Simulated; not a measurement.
Run report: SiH$_{5}$ClO, geometry relaxation

- system: SiH$_{5}$ClO, SMILES Cl.[SiH3]O
- method: RKS PBE-D4/def2-SVP

Figures and captions count atoms from 1; the log counts them from 0 in places.

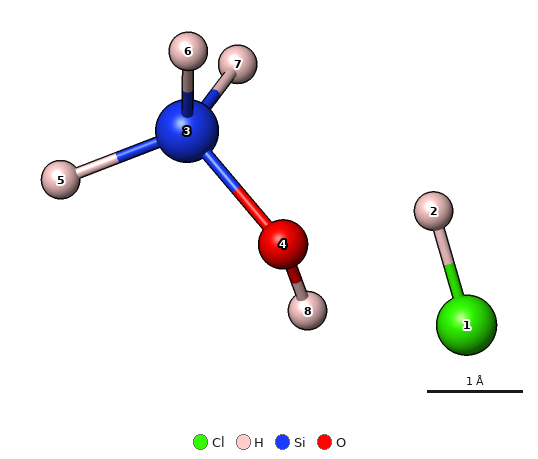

*The structure as given in the input (ball-and-stick view, seen at a tilt; atoms are numbered from 1 in the order of the input).*

## Results in brief

```tsv
quantity	value
outcome	converged
total energy	−22509.8684 eV
mean-field energy	−22509.7431 eV
dispersion energy	−0.1254 eV
SCF solution under orbital rotations	stable
largest force (length of the vector) at the end	0.008 eV/Å
dipole moment	1.35 D
hardware	4 threads of Arm Neoverse V1, 23 GiB of memory available, shared host
wall time	12 s (CPU time 41 s)
peak memory	0.15 GiB
```

## Input file
```yaml
crystal:
  periodic: [false, false, false]
  atoms:
    - {symbol: Cl, position_ang: [0.016800, -0.004500, -3.009300]}
    - {symbol: H, position_ang: [0.780000, -0.369300, -2.052100]}
    - {symbol: Si, position_ang: [0.116600, 0.102400, 1.184200]}
    - {symbol: O, position_ang: [-1.026000, -0.402600, 0.152400]}
    - {symbol: H, position_ang: [-0.162700, 1.451900, 1.673400]}
    - {symbol: H, position_ang: [0.043800, -0.905000, 2.230600]}
    - {symbol: H, position_ang: [1.422100, 0.105800, 0.507600]}
    - {symbol: H, position_ang: [-1.190700, 0.021300, -0.686800]}
basis:
  gaussian: {orbitals: def2-SVP}
hamiltonian: {xc: pbe, dispersion: d4}
relax: {f_tol: 0.03, max_steps: 250}
```

Launch command:
```bash
dft run in.yaml --threads 4 --pin off --events-out ev --progress --plain --max-ram 9574MiB
```

## Output
```
Functional definition: PBE
  name "PBE"
  cite "Perdew, Burke & Ernzerhof, Phys. Rev. Lett. 77, 3865 (1996) doi:10.1103/PhysRevLett.77.3865"
  parent pbe
  parameter kappa = 0.804
  parameter beta = 0.06672455060314922
  exchange = pbe_x(kappa = kappa, mu = beta*pi^2/3)
  correlation = pbe_c(beta = beta)
824 factors; their error is unknown
mean field evaluation 1: about -22504.4448 eV, gradient 5.4e1 eV
mean field evaluation 2: about -22479.7765 eV, gradient 1.2e2 eV
mean field evaluation 4: about -22509.5559 eV, gradient 3.4e0 eV
mean field evaluation 8: about -22509.5853 eV, gradient 4.2e-2 eV
mean field evaluation 16: about -22509.5355 eV, gradient 1.7e-5 eV
mean field -22509.53547052 eV, -827.2101710306 hartree, gradient 1.7e-5 eV, S^2 0.000000; 0 other end points of the search recorded, 0 dependent functions left out
the calculation of the forces begins
reference -22509.53550342 eV, -827.2101722395 hartree; 22, 22 occupied and 53, 53 virtual orbitals, 824 factors
relax step   1: F+E_penalty+E_count = -22509.64708251 eV  Δ(F+E_penalty+E_count) = +0.000e0 eV  max|allowed force component| = 1.316e0 eV/Å  Δτ_max = 0.0000 Å  (24 SCF iters, accepted)
these checks for a lower state are left out or cut short: starts, cluster_reference, orbital_swaps, neighbouring_geometries, increment
824 factors; their error is unknown
mean field -22509.67786379 eV, -827.2154038867 hartree, gradient 1.1e-5 eV, S^2 0.000000; 0 other end points of the search recorded, 0 dependent functions left out
[... from here on the field's lines of each further geometry are left out, up to the last ...]
relax step   2: F+E_penalty+E_count = -22509.79456716 eV  Δ(F+E_penalty+E_count) = -1.475e-1 eV  max|allowed force component| = 7.105e-1 eV/Å  Δτ_max = 0.1950 Å  (27 SCF iters, accepted)
relax step   3: F+E_penalty+E_count = -22509.78403551 eV  Δ(F+E_penalty+E_count) = +1.053e-2 eV  max|allowed force component| = 9.477e-1 eV/Å  Δτ_max = 0.1946 Å  (32 SCF iters, rejected (line search))
relax step   4: F+E_penalty+E_count = -22509.83728375 eV  Δ(F+E_penalty+E_count) = -4.272e-2 eV  max|allowed force component| = 1.914e-1 eV/Å  Δτ_max = 0.0973 Å  (26 SCF iters, accepted)
relax step   5: F+E_penalty+E_count = -22509.84986802 eV  Δ(F+E_penalty+E_count) = -1.258e-2 eV  max|allowed force component| = 1.801e-1 eV/Å  Δτ_max = 0.1000 Å  (26 SCF iters, accepted)
relax step   6: F+E_penalty+E_count = -22509.84412025 eV  Δ(F+E_penalty+E_count) = +5.748e-3 eV  max|allowed force component| = 4.575e-1 eV/Å  Δτ_max = 0.1463 Å  (27 SCF iters, rejected (line search))
relax step   7: F+E_penalty+E_count = -22509.85514214 eV  Δ(F+E_penalty+E_count) = -5.274e-3 eV  max|allowed force component| = 5.103e-2 eV/Å  Δτ_max = 0.0731 Å  (26 SCF iters, accepted)
relax step   8: F+E_penalty+E_count = -22509.85903440 eV  Δ(F+E_penalty+E_count) = -3.892e-3 eV  max|allowed force component| = 8.636e-2 eV/Å  Δτ_max = 0.0729 Å  (26 SCF iters, accepted)
relax step   9: F+E_penalty+E_count = -22509.86125071 eV  Δ(F+E_penalty+E_count) = -2.216e-3 eV  max|allowed force component| = 1.447e-1 eV/Å  Δτ_max = 0.1097 Å  (27 SCF iters, accepted)
relax step  10: F+E_penalty+E_count = -22509.86310954 eV  Δ(F+E_penalty+E_count) = -1.859e-3 eV  max|allowed force component| = 1.230e-1 eV/Å  Δτ_max = 0.0516 Å  (27 SCF iters, accepted)
relax step  11: F+E_penalty+E_count = -22509.86527774 eV  Δ(F+E_penalty+E_count) = -2.168e-3 eV  max|allowed force component| = 1.338e-1 eV/Å  Δτ_max = 0.1380 Å  (26 SCF iters, accepted)
relax step  12: F+E_penalty+E_count = -22509.86362960 eV  Δ(F+E_penalty+E_count) = +1.648e-3 eV  max|allowed force component| = 2.658e-1 eV/Å  Δτ_max = 0.1122 Å  (25 SCF iters, rejected (line search))
relax step  13: F+E_penalty+E_count = -22509.86671647 eV  Δ(F+E_penalty+E_count) = -1.439e-3 eV  max|allowed force component| = 9.126e-2 eV/Å  Δτ_max = 0.0548 Å  (26 SCF iters, accepted)
relax step  14: F+E_penalty+E_count = -22509.86714171 eV  Δ(F+E_penalty+E_count) = -4.252e-4 eV  max|allowed force component| = 3.366e-2 eV/Å  Δτ_max = 0.0301 Å  (27 SCF iters, accepted)
relax step  15: F+E_penalty+E_count = -22509.86777878 eV  Δ(F+E_penalty+E_count) = -6.371e-4 eV  max|allowed force component| = 6.885e-2 eV/Å  Δτ_max = 0.1013 Å  (26 SCF iters, accepted)
relax step  16: F+E_penalty+E_count = -22509.86813803 eV  Δ(F+E_penalty+E_count) = -3.592e-4 eV  max|allowed force component| = 4.446e-2 eV/Å  Δτ_max = 0.0181 Å  (26 SCF iters, accepted)
the calculation of the forces begins
reference -22509.74305528 eV, -827.2177996299 hartree; 22, 22 occupied and 53, 53 virtual orbitals, 824 factors
relax step  17: F+E_penalty+E_count = -22509.86837446 eV  Δ(F+E_penalty+E_count) = -2.364e-4 eV  max|allowed force component| = 5.605e-3 eV/Å  Δτ_max = 0.0190 Å  (27 SCF iters, accepted)
```

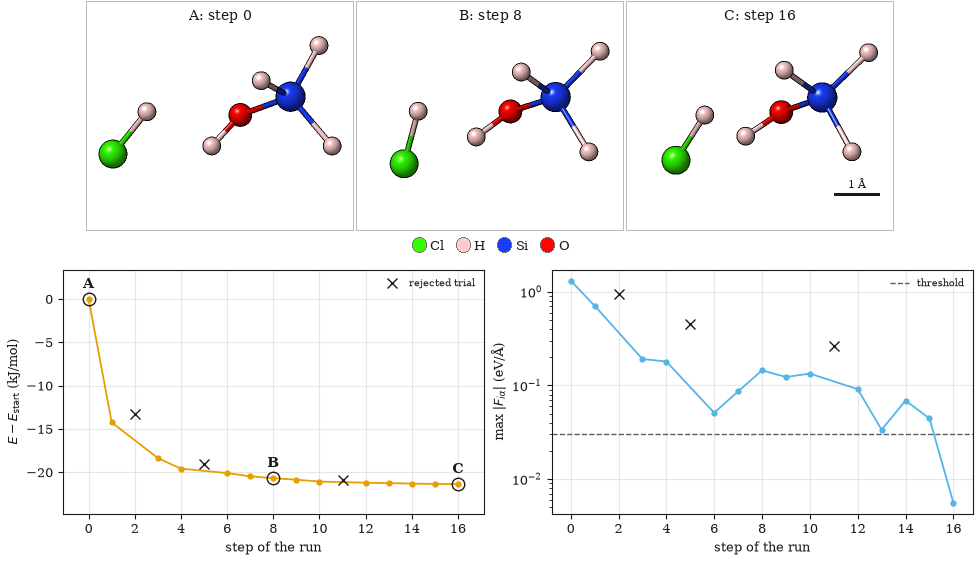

*Frames of the relaxation (ball-and-stick view, seen at an oblique angle) above the curves, on which the letters mark them (the first geometry is step 0 here and step 1 in the log).*

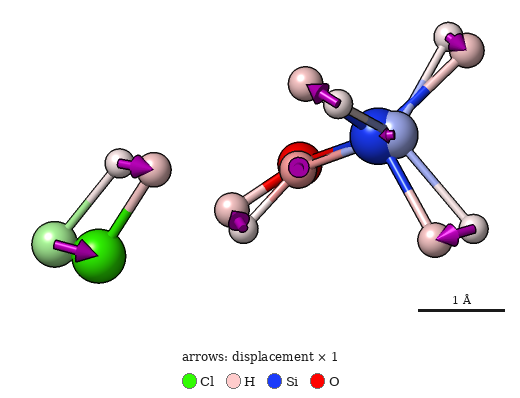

*Start (faint) and end (solid) with the displacements as pink arrows, at true length (ball-and-stick view, seen at an oblique angle). The two geometries are laid on each other by the best rigid fit.*

Over 16 geometry steps the energy falls by 21.4 kJ/mol. Largest force component: 1.3 eV/Å at the start, 0.0056 eV/Å at the end. The line search rejected the trial steps at points 2, 5, 11 (counted from 0) and went back. The largest moves after the best rigid fit, 0.55 Å, are those of Cl1 and H5. By element the largest moves are Cl 0.55 Å, H 0.55 Å, O 0.33 Å, Si 0.19 Å. Distances before and after: Si3–O4 1.620 → 1.674 Å, Si3–H7 1.470 → 1.522 Å, Si3–H5 1.462 → 1.507 Å, Si3–H6 1.454 → 1.497 Å. Among the angles that change: Si3–O4–H8 122.9° → 113.2°, O4–Si3–H6 101.9° → 106.9°, H6–Si3–H7 112.2° → 108.3°. (Atoms are counted from 1 in the order of the input.)

```
824 factors; their error is unknown
mean field -22509.74302405 eV, -827.2177984819 hartree, gradient 1.1e-5 eV, S^2 0.000000; 1 other end points of the search recorded, 0 dependent functions left out
the calculation of the forces begins
reference -22509.74305528 eV, -827.2177996299 hartree; 22, 22 occupied and 53, 53 virtual orbitals, 824 factors
Total energy: -22509.86840570 eV, -827.2224061727 hartree
Atom 0 at     0.077255     0.354895    -2.589484 Å, force     0.004249    -0.004235     0.005605 eV/Å
Atom 1 at     0.977962    -0.051560    -1.736176 Å, force    -0.002878     0.002691    -0.003890 eV/Å
Atom 2 at     0.062510     0.027635     1.012723 Å, force     0.000887    -0.004270    -0.001200 eV/Å
Atom 3 at    -1.286281    -0.589306     0.235682 Å, force    -0.002297     0.000722    -0.002940 eV/Å
Atom 4 at     0.041532     1.526036     1.171569 Å, force    -0.000702     0.001900    -0.000366 eV/Å
Atom 5 at     0.127048    -0.628118     2.357204 Å, force     0.001987    -0.000492     0.000169 eV/Å
Atom 6 at     1.339679    -0.308034     0.255198 Å, force    -0.002556     0.001821    -0.000073 eV/Å
Atom 7 at    -1.339806    -0.331548    -0.706716 Å, force     0.001311     0.001864     0.002694 eV/Å
Dipole moment:     0.250330     0.061000    -0.114620 e Å
```

## Trajectory as extended XYZ (Å, eV, eV/Å), 17 frames, from step=1 to step=17
```
8
Properties=species:S:1:pos:R:3:forces:R:3 step=1 energy=-22509.64708
Cl    0.0168   -0.0045   -3.0093   -0.4301   0.2428  -0.4145
H     0.7800   -0.3693   -2.0521    0.4281  -0.2423   0.5002
Si    0.1166    0.1024    1.1842    0.3523   0.2017   0.2104
O    -1.0260   -0.4026    0.1524   -1.3164  -1.0552  -0.5097
H    -0.1627    1.4519    1.6734   -0.0015   0.7879   0.4407
H     0.0438   -0.9050    2.2306    0.2301  -0.4273   0.8058
H     1.4221    0.1058    0.5076    0.8408   0.0376  -0.1850
H    -1.1907    0.0213   -0.6868   -0.1033   0.4548  -0.8479
8
Properties=species:S:1:pos:R:3:forces:R:3 step=2 energy=-22509.79457
Cl   -0.0426    0.0927   -2.8510    0.4186  -0.1944   0.3090
H     0.8413   -0.4730   -2.0503   -0.4017   0.2301  -0.3520
Si    0.0932    0.0981    1.1410    0.3568   0.1939   0.2564
O    -1.0603   -0.4205    0.0897   -0.7105  -0.5499  -0.1258
H    -0.1566    1.4722    1.6756   -0.0262   0.2153   0.0939
H     0.0844   -0.8881    2.2552    0.0506  -0.0944   0.1786
H     1.4551    0.1126    0.5052    0.2119  -0.0058  -0.0794
H    -1.2146    0.0061   -0.7653    0.1005   0.2053  -0.2807
8
Properties=species:S:1:pos:R:3:forces:R:3 step=3 energy=-22509.78404 accepted=F
Cl    0.0536    0.2539   -2.9021    0.7031  -0.8783   0.9477
H     0.7465   -0.5782   -2.0879   -0.7164   0.8663  -0.8717
Si    0.0857    0.1048    1.1530    0.3463   0.1543   0.1802
O    -1.0897   -0.4556    0.1216   -0.3899  -0.2457  -0.3221
H    -0.1600    1.5010    1.6728   -0.0290  -0.0210  -0.0427
H     0.1101   -0.8539    2.3076   -0.0153   0.0326  -0.0178
H     1.4594    0.1076    0.5083   -0.0550  -0.0070  -0.0166
H    -1.2057   -0.0797   -0.7733    0.1563   0.0989   0.1429
8
Properties=species:S:1:pos:R:3:forces:R:3 step=4 energy=-22509.83728
Cl   -0.0054    0.1741   -2.8128    0.1441  -0.0644   0.1175
H     0.8449   -0.4519   -2.0433   -0.1164   0.0829  -0.1294
Si    0.0852    0.0934    1.1343   -0.0233   0.0606  -0.0825
O    -1.1327   -0.4409    0.1258   -0.1879  -0.1914   0.0223
H    -0.1344    1.4966    1.6302    0.0341   0.0679   0.0194
H     0.0977   -0.8498    2.2920    0.0345  -0.0376   0.0903
H     1.4354    0.0544    0.4507    0.0319  -0.0024  -0.0158
H    -1.1910   -0.0758   -0.7768    0.0829   0.0844  -0.0218
8
Properties=species:S:1:pos:R:3:forces:R:3 step=5 energy=-22509.84987
Cl    0.0305    0.2539   -2.7645    0.0122   0.0046   0.0332
H     0.8607   -0.4434   -2.0463    0.0113   0.0069  -0.0241
Si    0.0596    0.0843    1.1188    0.1801   0.0131   0.0628
O    -1.1802   -0.4854    0.1502   -0.0629  -0.0085  -0.0305
H    -0.1068    1.5131    1.5714   -0.0442   0.0061  -0.0350
H     0.1167   -0.8066    2.3211   -0.0301  -0.0106   0.0217
H     1.3972    0.0045    0.4070   -0.0209  -0.0086  -0.0146
H    -1.1778   -0.1204   -0.7575   -0.0454  -0.0031  -0.0136
8
Properties=species:S:1:pos:R:3:forces:R:3 step=6 energy=-22509.84412 accepted=F
Cl    0.0467    0.3303   -2.6513    0.4401  -0.3394   0.1795
H     0.9798   -0.4480   -2.1312   -0.4575   0.3746  -0.2163
Si    0.0580    0.0756    1.1066   -0.0903  -0.0175  -0.0589
O    -1.2342   -0.5057    0.2000    0.1128   0.0989  -0.0913
H    -0.0977    1.5267    1.5021    0.0350  -0.0530  -0.0304
H     0.1168   -0.7672    2.3491    0.0243   0.0349  -0.0555
H     1.3693   -0.0497    0.3454   -0.0666  -0.0135   0.0965
H    -1.2386   -0.1620   -0.7206    0.0021  -0.0851   0.1764
8
Properties=species:S:1:pos:R:3:forces:R:3 step=7 energy=-22509.85514
Cl    0.0228    0.3001   -2.7324    0.0100   0.0033   0.0194
H     0.8822   -0.3977   -2.0500    0.0122   0.0074  -0.0165
Si    0.0663    0.0716    1.1132    0.0251   0.0510  -0.0064
O    -1.1874   -0.5080    0.1646   -0.0220  -0.0276  -0.0060
H    -0.0884    1.5220    1.5012   -0.0033  -0.0143  -0.0177
H     0.0968   -0.7698    2.3527   -0.0053  -0.0044  -0.0033
H     1.3997   -0.0547    0.4022    0.0035  -0.0187   0.0053
H    -1.1921   -0.1635   -0.7516   -0.0201   0.0034   0.0252
8
Properties=species:S:1:pos:R:3:forces:R:3 step=8 energy=-22509.85903
Cl    0.0260    0.3478   -2.6874    0.0864  -0.0575   0.0539
H     0.9373   -0.3612   -2.0808   -0.0859   0.0727  -0.0509
Si    0.0630    0.0670    1.1023    0.0041  -0.0258   0.0172
O    -1.2093   -0.5366    0.1903    0.0164   0.0220  -0.0014
H    -0.0716    1.5351    1.4356    0.0101  -0.0541  -0.0336
H     0.0932   -0.7330    2.3716   -0.0169   0.0338  -0.0196
H     1.3938   -0.1189    0.3970   -0.0199   0.0180   0.0008
H    -1.2325   -0.2002   -0.7287    0.0057  -0.0091   0.0337
8
Properties=species:S:1:pos:R:3:forces:R:3 step=9 energy=-22509.86125
Cl    0.0255    0.4019   -2.6475    0.0741  -0.0553   0.0468
H     0.9609   -0.2828   -2.0504   -0.0770   0.0641  -0.0420
Si    0.0669    0.0457    1.0861   -0.0729   0.0716   0.0441
O    -1.2263   -0.5730    0.2104    0.0693   0.0332   0.0019
H    -0.0329    1.5394    1.3331    0.0153  -0.1447  -0.0267
H     0.0714   -0.6793    2.4063    0.0191   0.0600  -0.1266
H     1.3900   -0.1949    0.3783   -0.0372  -0.0173   0.0446
H    -1.2556   -0.2571   -0.7163    0.0092  -0.0116   0.0579
8
Properties=species:S:1:pos:R:3:forces:R:3 step=10 energy=-22509.86311
Cl    0.0178    0.3978   -2.6357    0.0398  -0.0209   0.0138
H     0.9713   -0.2418   -2.0208   -0.0381   0.0312  -0.0159
Si    0.0660    0.0440    1.0769   -0.0485   0.0304   0.0586
O    -1.2323   -0.5770    0.2131    0.0464   0.0245   0.0077
H    -0.0216    1.5399    1.3042    0.0195  -0.1230  -0.0246
H     0.0739   -0.6672    2.4029    0.0038   0.0589  -0.0967
H     1.3865   -0.2255    0.3757   -0.0264   0.0070   0.0195
H    -1.2617   -0.2703   -0.7163    0.0035  -0.0081   0.0378
8
Properties=species:S:1:pos:R:3:forces:R:3 step=11 energy=-22509.86528
Cl    0.0279    0.3990   -2.6330    0.1326  -0.0836   0.1200
H     0.9906   -0.1396   -1.9300   -0.1338   0.0807  -0.0944
Si    0.0628    0.0336    1.0553    0.0224  -0.0082   0.0523
O    -1.2565   -0.5916    0.2325    0.0058   0.0158  -0.0379
H     0.0125    1.5331    1.2294    0.0091  -0.0472  -0.0141
H     0.0851   -0.6327    2.3989   -0.0125   0.0271  -0.0229
H     1.3694   -0.2918    0.3513   -0.0141   0.0220  -0.0172
H    -1.2918   -0.3100   -0.7043   -0.0095  -0.0067   0.0141
8
Properties=species:S:1:pos:R:3:forces:R:3 step=12 energy=-22509.86363 accepted=F
Cl    0.0183    0.3728   -2.5659    0.2658  -0.0855   0.1074
H     1.0264   -0.0709   -1.8488   -0.2652   0.1037  -0.1502
Si    0.0631    0.0242    1.0278   -0.0254   0.0135   0.0115
O    -1.2738   -0.5956    0.2313   -0.0052  -0.0033   0.0270
H     0.0367    1.5248    1.1762    0.0040  -0.0063  -0.0022
H     0.0933   -0.6156    2.3819    0.0056  -0.0036  -0.0063
H     1.3554   -0.3177    0.3048    0.0087  -0.0064  -0.0012
H    -1.3195   -0.3220   -0.7072    0.0117  -0.0121   0.0140
8
Properties=species:S:1:pos:R:3:forces:R:3 step=13 energy=-22509.86672
Cl    0.0325    0.3900   -2.6147    0.0913  -0.0510   0.0741
H     0.9871   -0.1168   -1.8804   -0.0875   0.0518  -0.0640
Si    0.0648    0.0293    1.0441   -0.0116   0.0113   0.0197
O    -1.2609   -0.5931    0.2298    0.0088   0.0054  -0.0096
H     0.0230    1.5284    1.2098    0.0040  -0.0191  -0.0051
H     0.0889   -0.6275    2.3910    0.0030   0.0067  -0.0152
H     1.3650   -0.2957    0.3280   -0.0018  -0.0012  -0.0073
H    -1.3005   -0.3146   -0.7075   -0.0062  -0.0039   0.0074
8
Properties=species:S:1:pos:R:3:forces:R:3 step=14 energy=-22509.86714
Cl    0.0499    0.3868   -2.6084    0.0169  -0.0128   0.0172
H     0.9907   -0.1063   -1.8525   -0.0205   0.0138  -0.0074
Si    0.0649    0.0288    1.0373   -0.0008   0.0103  -0.0240
O    -1.2644   -0.5957    0.2319   -0.0245  -0.0183   0.0337
H     0.0245    1.5275    1.2003    0.0017  -0.0081  -0.0015
H     0.1006   -0.6266    2.3838   -0.0023  -0.0008  -0.0075
H     1.3599   -0.2967    0.3109    0.0006   0.0009   0.0006
H    -1.3261   -0.3178   -0.7034    0.0289   0.0149  -0.0110
8
Properties=species:S:1:pos:R:3:forces:R:3 step=15 energy=-22509.86778
Cl    0.0577    0.3646   -2.5928    0.0688  -0.0273   0.0548
H     0.9787   -0.0561   -1.7653   -0.0605   0.0272  -0.0560
Si    0.0670    0.0264    1.0176   -0.0315  -0.0079   0.0067
O    -1.2739   -0.5948    0.2301   -0.0120  -0.0077   0.0232
H     0.0406    1.5256    1.1704    0.0065   0.0011  -0.0052
H     0.1115   -0.6222    2.3663    0.0060  -0.0013   0.0054
H     1.3534   -0.3157    0.2824    0.0074   0.0076  -0.0193
H    -1.3349   -0.3278   -0.7087    0.0154   0.0082  -0.0097
8
Properties=species:S:1:pos:R:3:forces:R:3 step=16 energy=-22509.86814
Cl    0.0690    0.3611   -2.5900    0.0445  -0.0192   0.0367
H     0.9840   -0.0538   -1.7541   -0.0438   0.0190  -0.0358
Si    0.0645    0.0254    1.0157   -0.0167   0.0098  -0.0079
O    -1.2810   -0.5940    0.2348   -0.0114  -0.0070   0.0120
H     0.0416    1.5247    1.1679   -0.0019   0.0020   0.0045
H     0.1186   -0.6250    2.3632    0.0075  -0.0015  -0.0013
H     1.3457   -0.3097    0.2671    0.0067  -0.0077  -0.0052
H    -1.3426   -0.3287   -0.7047    0.0152   0.0047  -0.0030
8
Properties=species:S:1:pos:R:3:forces:R:3 step=17 energy=-22509.86837
Cl    0.0773    0.3549   -2.5895    0.0042  -0.0042   0.0056
H     0.9780   -0.0516   -1.7362   -0.0029   0.0027  -0.0039
Si    0.0625    0.0276    1.0127    0.0009  -0.0043  -0.0012
O    -1.2863   -0.5893    0.2357   -0.0023   0.0007  -0.0029
H     0.0415    1.5260    1.1716   -0.0007   0.0019  -0.0004
H     0.1270   -0.6281    2.3572    0.0020  -0.0005   0.0002
H     1.3397   -0.3080    0.2552   -0.0026   0.0018  -0.0001
H    -1.3398   -0.3315   -0.7067    0.0013   0.0019   0.0027
```

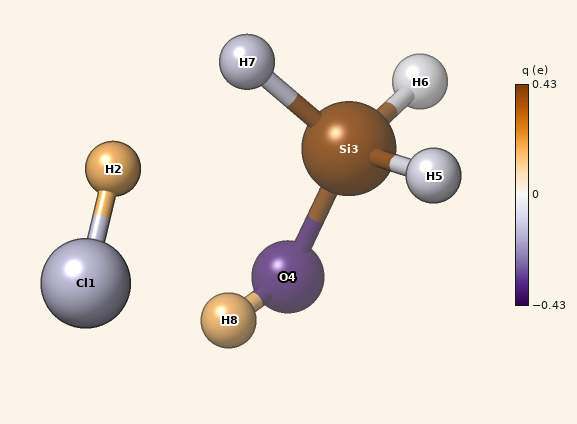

*Mulliken charges, as the colour of each atom (ball-and-stick view, seen at a tilt; atoms are numbered from 1 in the order of the input; Mulliken charges depend strongly on the basis).*

By element: Cl −0.12, H −0.12 to +0.17, Si +0.41 and O −0.36 e.
